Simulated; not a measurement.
# V_C (−2) in a 54-atom cell of SiC (F-43m), part 2 of 2

Wanted: the geometry of V_C at charge −2 in SiC (F-43m), and the states that it brings. We take a cell of 54 host atoms with 1 C taken out.

Plane-wave PAW DFT, r2SCAN and PBEsol; relaxation and single points of a defect supercell at fixed charge in a uniform background.

So far: The structure; Relaxing the atoms, r2SCAN.

### 2. Relaxing the atoms, r2SCAN (continued)

Level of this step: plane-wave PAW DFT, r2SCAN; relaxation of all atoms of a defect supercell at fixed charge in a uniform background; PAW set soft_1.

The steps of the relaxation:

| step | energy less that of the first step (eV) | largest force component (eV/Å) |
| --- | --- | --- |
| 1 | 0.0000 | 1.9616 |
| 2 | -1.2716 | 1.1161 |
| 3 | -1.7183 | 0.3406 |
| 4 | -1.7748 | 0.3189 |
| 5 | -1.8132 | 0.2657 |
| 6 | -1.8397 | 0.3271 |
| 7 | -1.8786 | 0.3543 |
| 8 | -1.9183 | 0.2983 |
| 9 | -1.9820 | 0.4976 |
| 10 | -1.8904 | 1.0173 |
| 11 | -2.0872 | 0.1399 |
| 12 | -2.0995 | 0.0549 |
| 13 | -2.1004 | 0.0174 |

Relaxation step 10 was tried and not accepted.

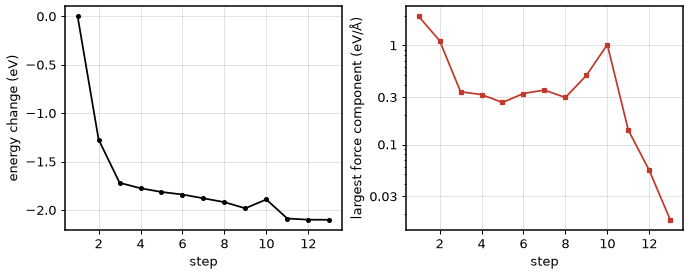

Energy and largest force along the relaxation.

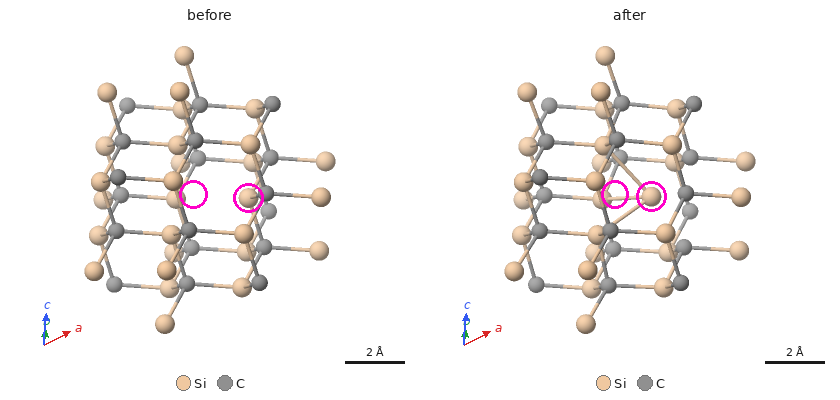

Before and after: the atoms that start within 5 Å of the centre. Si44, which moves most, is ringed if it is among them. A ring with no atom in it marks the empty centre.

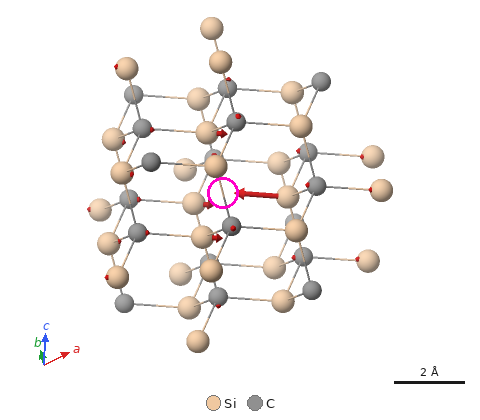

Displacements in the relaxation from the typed sites near the centre, exaggerated, the mean shift taken out; the longest in the cell stands for 0.64 Å. A ring marks the centre wherever it is empty.

The atoms that moved most (Å, from the sites as typed, ahead of the random displacement, the mean shift of all atoms taken out):

| atom | dx | dy | dz | length |
| --- | --- | --- | --- | --- |
| Si44 | 0.374 | -0.366 | -0.368 | 0.640 |
| Si28 | -0.095 | 0.095 | 0.090 | 0.162 |
| Si32 | -0.096 | 0.090 | 0.095 | 0.162 |
| Si27 | -0.090 | 0.092 | 0.091 | 0.157 |
| C16 | -0.042 | 0.041 | 0.034 | 0.067 |
| C12 | -0.041 | 0.034 | 0.040 | 0.067 |
| C10 | -0.033 | 0.039 | 0.038 | 0.064 |
| C45 | 0.040 | -0.032 | -0.032 | 0.060 |

The largest force component ends at 0.0174 eV/Å, within the tolerance of 0.02 eV/Å. The energy fell by 2.10 eV, counted from the randomly displaced start.

Neighbours of the ideal centre at the end:

| atom | distance (Å) |
| --- | --- |
| Si44 | 1.246 |
| Si32 | 1.836 |
| Si28 | 1.841 |
| Si27 | 1.844 |
| C16 | 3.020 |
| C12 | 3.025 |
| C10 | 3.030 |
| C45 | 3.032 |
| C43 | 3.038 |
| C39 | 3.041 |

Among the atoms that came to bonding distance: Si27–Si44 2.48 Å (from 3.08); Si28–Si44 2.47 Å (from 3.08); Si32–Si44 2.47 Å (from 3.08).

### 3. Single point

This run also reports how far each state near the gap is spread.

The input, qm2.point/input.yaml:

```yaml
crystal:
  checkpoint: "../qm2.relax.run"
  host: checkpoint
total_charge: -2
basis:
  ecutwfc: 500
  xc_grid: 2
hamiltonian:
  xc: r2scan
  pseudopotentials: { kind: paw, paw: { folder: soft_1 } }
kpoints:
  mp_grid: { grid: [2, 2, 2], shift: [0.5, 0.5, 0.5] }
scf:
  occupations: { method: fixed }
  max_iter: 100
output:
  forces: true
  eigenvalues: true
  charged_corrections:
    epsilon: 7.06
    static_epsilon: 10.43
    defect_position: [0.416667, 0.416667, 0.416667]
  eigenstates: { localisation: true }
  populations: true
  band_densities: [{ bands: [v1, v1] }, { bands: [c1, c1] }]
  write_density: true
  write_potential: true
  volumetric_format: npy
checkpoint:
  read: "../qm2.relax.run"
  write: "../qm2.point.run"
  compress: false
  write_wavefunctions: false
  write_every: 100000
```

On the command line:

```bash
dft run input.yaml --threads 4 --pin off --max-ram 7536MiB --backend cpu --events-out ev --progress --plain --runs-dir out
```

Numbers of over 12 decimals in the logs are rounded to 6 here.

The program printed:

```text
[...]
crystal.checkpoint: the structure is that of <dir>, a `relax` run, at its step 13: its result, under r2scan at a charge of -2 e; 53 atoms read, 0 with a starting moment; crystal.structure_sha256 for this input is
[...]
Crystal: 53 atoms, lattice volume = 558.142 Å³
Basis set: ecut = 500 eV, 14163 PW (Γ), exchange–correlation on 144×144×144 points (8 copies of the dense FFT grid, shifted against one another)
Bands: 160, of which v1, the nominal top of the filled ones, is band 107 counted from 1 (106 counted from 0)
Symmetry: 1 space group operations
[...]
k-points: 4 of 8 (time reversal used)
[...]
SCF iter   1: F=—  HF=-23786.709315 eV  |F-HF|=—  |Δ(HF+E_count)|=         —  Δρ=1.15e-6  dr2=6.25e-9  dr2_τ=6.21e-10  ethr=9.25e-12  ⟨swp⟩=3.0  Hψ=1496  notcnv=0
[...]
SCF iter   2: F=-23786.709315 eV  HF=-23786.709315 eV  |F-HF|=1.78e-9  |Δ(HF+E_count)|=   2.74e-9  Δρ=7.10e-7  dr2=2.32e-9  dr2_τ=4.44e-11  ethr=2.92e-12  ⟨swp⟩=7.0  Hψ=3094  notcnv=0
SCF 1 converged in 2 iterations: F = -23786.709315 eV  dr2 = 2.32e-9
[...]
SCF converged after 2 iterations
Free energy (F): -23786.709315 eV
[...]
Internal energy: -23786.709315 eV  (E = F + TS)
E sigma→0 (E₀):  -23786.709315 eV
Fermi energy:    11.077775 eV
[...]
--- Forces (eV/Å), atoms counted from 1 ---
  atom   1  Si    -0.00334340     0.00073743    -0.00178052
  atom   2  C      0.00258243    -0.00196502     0.00367342
  [... 7 atoms left out ...]
  atom  10  C     -0.00472019    -0.00422936    -0.00440046
  [... 1 atom left out ...]
  atom  12  C     -0.00398265     0.00177354     0.00407367
  [... 3 atoms left out ...]
  atom  16  C      0.00051073    -0.00804376     0.00572694
  [... 10 atoms left out ...]
  atom  27  Si     0.01274048    -0.01741298     0.00257477
  atom  28  Si     0.00246382    -0.00256365    -0.00636206
  [... 3 atoms left out ...]
  atom  32  Si     0.00244252    -0.00155216    -0.00394527
  [... 6 atoms left out ...]
  atom  39  C      0.00282285     0.00172982    -0.01248451
  [... 3 atoms left out ...]
  atom  43  C      0.00828975     0.01386042     0.00226575
  atom  44  Si    -0.00657110    -0.01216725     0.00307378
  atom  45  C      0.00218994    -0.00305086    -0.00014240
  [... 8 atoms left out ...]
  max |Σ_I F_I| component: 2.99e-3 eV/Å
--- Charged-cell corrections in eV (Makov–Payne, q = -2.000 e, ε = 7.060 of the electrons, 10.430 with the ions) ---
[...]
E_corr1          = +1.430985  (monopole, q²α_M/2εL)
  F Makov-Payne    = n/a  (the rows are of the electrons' constant alone; dft place-levels tells what screens the charge)
[...]
--- Band table (eV) ---
[...]
[... further k-points left out ...]
--- Löwdin populations: 53 sites ---
  site symbol       q [e]
     0     Si      2.9746
     1      C      4.9852
  [... 7 atoms left out ...]
     9      C      4.9451
  [... 1 atom left out ...]
    11      C      4.9437
  [... 3 atoms left out ...]
    15      C      4.9435
  [... 10 atoms left out ...]
    26     Si      3.3917
    27     Si      3.3922
  [... 3 atoms left out ...]
    31     Si      3.3925
  [... 6 atoms left out ...]
    38      C      4.9815
  [... 3 atoms left out ...]
    42      C      4.9818
    43     Si      3.5276
    44      C      4.9824
  [... 8 atoms left out ...]
  spilling = 0.010776 (of n_electrons = 214.000000)
--- Band densities, each state counted as filled ---
  window                                       electrons  max residual (eV)  cut levels
  bands: [v1, v1]                               2.000000             2.3e-9           0
  bands: [c1, c1]                               2.000000             5.1e-5           0
```

Elapsed: 30 s, on 4 threads of Intel Xeon Platinum 8175M at 2.50GHz (Skylake/Cascade Lake), shared host; peak memory 2.4 GiB.

From eigenstates.tsv, first k-point; energies on the run's zero. The participation number counts the atoms that a state is spread over, of 53; bands count from 0.

| spin | band | energy (eV) | occupation | participation | largest share on | share |
| --- | --- | --- | --- | --- | --- | --- |
| both | 101 | 8.624 | 2.00 | 27.3 | C45 | 0.12 |
| both | 102 | 8.734 | 2.00 | 23.9 | C43 | 0.10 |
| both | 103 | 8.968 | 2.00 | 36.3 | C18 | 0.04 |
| both | 104 | 8.994 | 2.00 | 28.4 | C39 | 0.07 |
| both | 105 | 10.593 | 2.00 | 11.0 | Si27 | 0.20 |
| both | 106 | 11.078 | 2.00 | 11.1 | Si32 | 0.15 |
| both | 107 | 12.032 | 0.00 | 48.4 | Si28 | 0.03 |
| both | 108 | 12.034 | 0.00 | 46.6 | Si27 | 0.05 |
| both | 109 | 12.181 | 0.00 | 48.1 | Si1 | 0.03 |
| both | 110 | 12.573 | 0.00 | 29.1 | Si44 | 0.09 |
| both | 111 | 12.769 | 0.00 | 50.5 | Si32 | 0.03 |

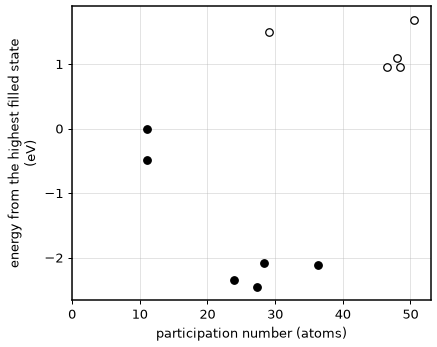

States next to the filling edge at the first k-point: energy against spread. Filled marks are occupied, open marks empty.

Under r2SCAN at the first k-point of a 2×2×2 shifted mesh, the highest filled state is spread over 11 of 53 atoms, and the lowest empty one, 0.95 eV above it, is spread over 48 of 53 atoms.

Löwdin populations of the atoms near the centre, and their excess over far atoms of the same element, which can also hold differences between inequivalent host sites (the log counts sites from 0):

| atom | distance from the centre (Å) | electrons | excess |
| --- | --- | --- | --- |
| Si44 | 1.25 | 3.528 | 0.551 |
| Si32 | 1.84 | 3.392 | 0.416 |
| Si28 | 1.84 | 3.392 | 0.416 |
| Si27 | 1.84 | 3.392 | 0.415 |
| C16 | 3.02 | 4.944 | -0.045 |
| C12 | 3.02 | 4.944 | -0.045 |
| C10 | 3.03 | 4.945 | -0.043 |
| C45 | 3.03 | 4.982 | -0.006 |

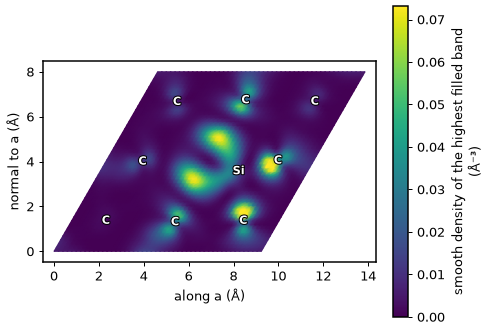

Smooth density of the highest filled band in the ac plane at fractional y = 0.417, through the centre, with atoms of C and Si within 0.45 Å of it.

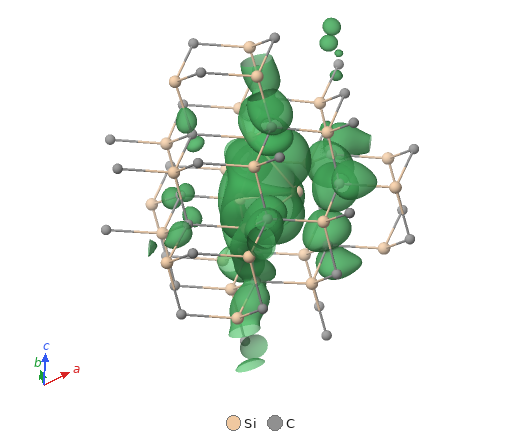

Surface of smooth density of the highest filled band = 0.009 Å⁻³, which holds about 70 % of the integral of its size. Atoms within 5.5 Å of the centre are drawn.

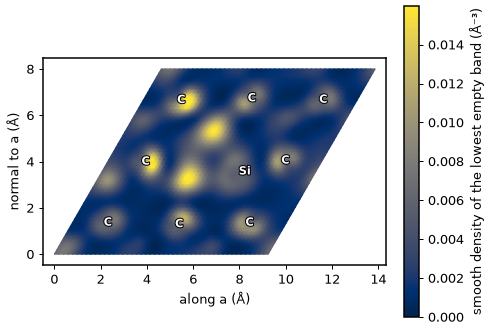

Smooth density of the lowest empty band in the ac plane at fractional y = 0.417, through the centre, with atoms of C and Si within 0.45 Å of it.

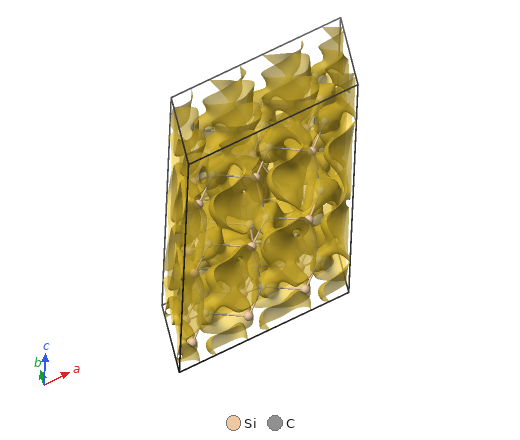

Surface of smooth density of the lowest empty band = 0.0036 Å⁻³, which holds about 70 % of the integral of its size.

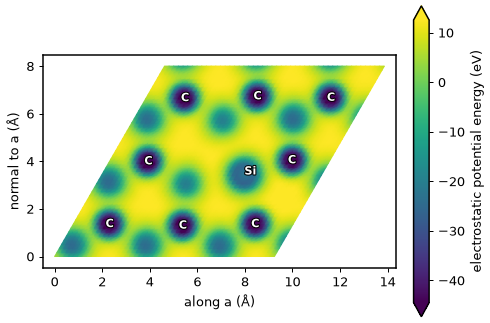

Electrostatic potential energy in the ac plane at fractional y = 0.417, through the centre, with atoms of C and Si within 0.45 Å of it. With pseudopotentials it is smooth inside the atoms' cores, unlike the true potential.

### 4. Levels and charges at this geometry, PBEsol

PBEsol on the same structure is run to see how far the result rests on the functional, though not on the errors that semilocal functionals share. This run also reports how far each state near the gap is spread.

The input, qm2.pbesol/input.yaml:

```yaml
crystal:
  checkpoint: "../qm2.relax.run"
  host: checkpoint
total_charge: -2
basis:
  ecutwfc: 420
  xc_grid: 2
hamiltonian:
  xc: pbesol
  pseudopotentials: { kind: paw, paw: { folder: soft_1 }, xc_functional: pbe }
kpoints:
  mp_grid: { grid: [2, 2, 2], shift: [0.5, 0.5, 0.5] }
scf:
  occupations: { method: fermi_dirac, width: 0.01 }
  max_iter: 100
output:
  forces: true
  eigenvalues: true
  charged_corrections:
    epsilon: 7.06
    static_epsilon: 10.43
    defect_position: [0.416667, 0.416667, 0.416667]
  eigenstates: { localisation: true }
  populations: true
checkpoint:
  write: "../qm2.pbesol.run"
  compress: false
  write_wavefunctions: false
  write_every: 100000
```

The program printed:

```text
[...]
Crystal: 53 atoms, lattice volume = 558.142 Å³
Basis set: ecut = 420 eV, 10969 PW (Γ), exchange–correlation on 128×128×128 points (8 copies of the dense FFT grid, shifted against one another)
Bands: 160, of which v1, the nominal top of the filled ones, is band 107 counted from 1 (106 counted from 0)
Symmetry: 1 space group operations
[...]
k-points: 4 of 8 (time reversal used)
[...]
SCF iter   1: F=—  HF=-23215.201174 eV  |F-HF|=—  |Δ(HF+E_count)|=         —  Δρ=1.25e-1  dr2=1.06e2  ethr=3.10e-3  ⟨swp⟩=6.5  Hψ=3076  notcnv=0  defer=88
[...]
SCF iter   9: F=-23181.845641 eV  HF=-23181.845641 eV  |F-HF|=9.72e-9  |Δ(HF+E_count)|=   5.00e-8  Δρ=1.37e-6  dr2=1.94e-8  ethr=4.67e-11  ⟨swp⟩=17.2  Hψ=4977  notcnv=0
SCF 1 converged in 9 iterations: F = -23181.845641 eV  dr2 = 1.94e-8
[...]
SCF converged after 9 iterations
Free energy (F): -23181.845641 eV
[...]
[... 6 atoms left out ...]
  atom  39  C      0.12323585    -0.10265326     0.10586801
  [... 3 atoms left out ...]
  atom  43  C      0.12882511     0.13046978    -0.10206478
  atom  44  Si    -0.34905552     0.31937828     0.33377286
  atom  45  C     -0.11362225    -0.12530290    -0.12227500
  [... 8 atoms left out ...]
  max |Σ_I F_I| component: 3.39e-5 eV/Å
[...]
E_corr1          = +1.430985  (monopole, q²α_M/2εL)
[...]
--- Band table (eV) ---
[...]
[... further k-points left out ...]
--- Löwdin populations: 53 sites ---
  site symbol       q [e]
     0     Si      3.0411
     1      C      4.9262
  [... 7 atoms left out ...]
     9      C      4.8869
  [... 1 atom left out ...]
    11      C      4.8856
  [... 3 atoms left out ...]
    15      C      4.8854
  [... 10 atoms left out ...]
    26     Si      3.4265
    27     Si      3.4265
  [... 3 atoms left out ...]
    31     Si      3.4268
  [... 6 atoms left out ...]
    38      C      4.9205
  [... 3 atoms left out ...]
    42      C      4.9208
    43     Si      3.5620
    44      C      4.9226
  [... 8 atoms left out ...]
  spilling = 0.010234 (of n_electrons = 214.000000)
[key lines of the parts left out:]
Fermi energy:    10.986948 eV
```

Wall time 31 s (4 threads); peak memory 1.9 GiB.

Under PBEsol at a 2×2×2 shifted mesh the largest force component on this structure is 0.35 eV/Å, so it isn't at rest in these settings.

From the caveats of place-levels on the r2SCAN run of this state at a 2×2×2 shifted mesh, each cut to its opening words:

- charge −2: it parts from the run that its charge is read beside by 2 carriers, of which the mean alone is read, by its potential at epsilon 7.06, taken for that of held [...]
- charge −2: a band-filling correction moves a carrier to the host's band edge, which changes its energy by -0.644 eV
- charge −2: its alignment with the host at atomic sites is doubtful: the mean over the far sites moves by +0.1242 eV from their farther parts to their nearer, more than [...]

### 5. Results

| Property | Result |
| --- | --- |
| charge | −2 |
| total moment | none, the run has no spin polarisation |
| energy gained in the first finished relaxation of this state as set up | 2.10 eV, from the randomly displaced start |
| largest displacement from the ideal sites (r2SCAN) | 0.64 Å |
| atoms nearest to the centre (r2SCAN) | Si 1.25, Si 1.84, Si 1.84, Si 1.84, C 3.02, C 3.02, C 3.03, C 3.03, C 3.04, C 3.04 Å |
| highest filled state at the first k-point (r2SCAN, 2×2×2 shifted mesh) | spread over 11 of 53 atoms |
| lowest empty state at the first k-point (r2SCAN, 2×2×2 shifted mesh) | 0.95 eV above it, spread over 48 of 53 atoms |
| states at the filling edge (PBEsol, 2×2×2 shifted mesh) | filled in part |

In words: At charge −2 the cell relaxes by 2.10 eV from its start (a figure that depends in part on that start) in its first finished relaxation; after the last one (r2SCAN) atoms stand up to 0.64 Å from the ideal sites; at the first k-point (r2SCAN, 2×2×2 shifted mesh) the highest filled state is spread over 11 of 53 atoms and the lowest empty one lies 0.95 eV above it. place-levels (r2SCAN) holds charge −2 at 0 μB (lowest) and 2 μB (0.18 eV over the lowest), and puts (0/−2) at 2.16 eV (with band filling) above the valence top, with a gap of 1.71 eV. The energy fell by 2.100 eV from the randomly displaced start; against the sites as typed, Si44 ends farthest off, by 0.64 Å, once the mean shift is taken out. Against a neutral run at the same places, place-levels reads the difference in charge as narrow (1.30 Å where it is widest against the cell, wide from 1.31 Å); the carrier so read can be that of either run. Under r2SCAN at a 2×2×2 shifted mesh, the place-levels run that reads this state adds a band-filling term of -0.64 eV, which it does where it finds carriers beyond a band edge of the host. Under PBEsol at a 2×2×2 shifted mesh, some levels at the filling edge are filled in part, under a smearing of 0.01 eV. Under PBEsol at a 2×2×2 shifted mesh, the place-levels run that reads this state adds a band-filling term of -1.21 eV, which it does where it finds carriers beyond a band edge of the host. What this leaves open (r2SCAN results): r2SCAN makes the gap too small and tends to spread out bound carriers.

[Logs are printed without paths, hosts, clocks, repeated set-up lines and the standing remarks that a program may print on its own settings, such as how far it seeks lower states.]

[Hosts, paths, dates, database ids (printed as entryN), source tags and the programs' standing remarks are cut or masked in the printed files.]

[A defect's name tells the site on which it was built; relaxed atoms can leave that site.]

[For some hosts the program warned that the k-mesh of the response run may be too coarse for force constants and the static dielectric constant; such warnings are not shown here.]
